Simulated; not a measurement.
# Relaxation around a Ta interstitial in LiTaF₆

A Ta interstitial in LiTaF₆, a crystal with space group R3̄: charge state +1, in a supercell of 65 atoms whose total spin moment was set to 2 μB. The atoms were relaxed with PBEsol.

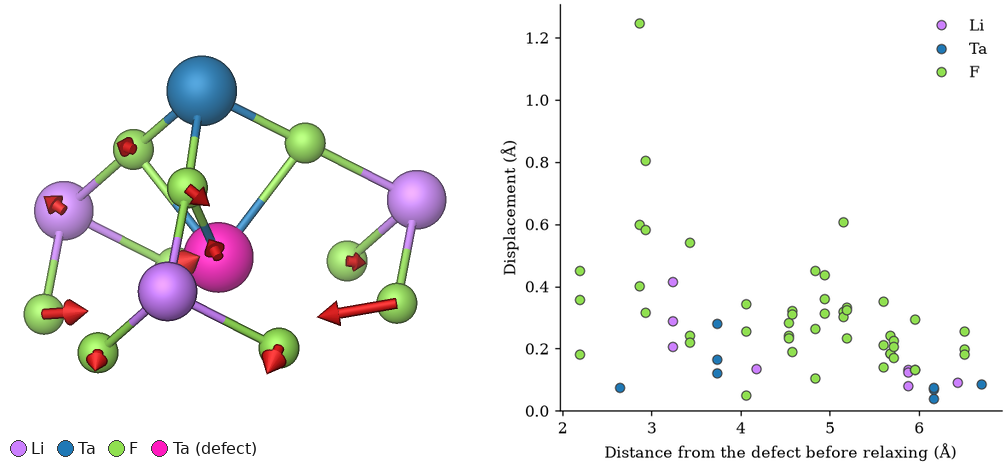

Left: the surroundings of the defect before relaxing, with arrows that show the displacements. Right: how far each other atom moves.

The nearest neighbours of the Ta atom are three F. Their distance from it shrinks from 2.19 to 2.12 Å on average. Most of their motion is sideways. Three F from farther out come as near as that, 2.14–2.16 Å away. Ta itself leaves the site's centre by 0.40 Å. The largest displacement of another atom is 1.25 Å; beyond 5.6 Å, half the shortest distance between a defect and its periodic image, no atom moves by more than 0.36 Å.

Measured cost: 8.1 min on 4 threads of Arm Neoverse V1, shared host (relaxation of atoms, PBEsol, spin-polarised, Li8Ta9F48, 65 atoms, charge +1, k-mesh 1×1×1, cutoff 420 eV).
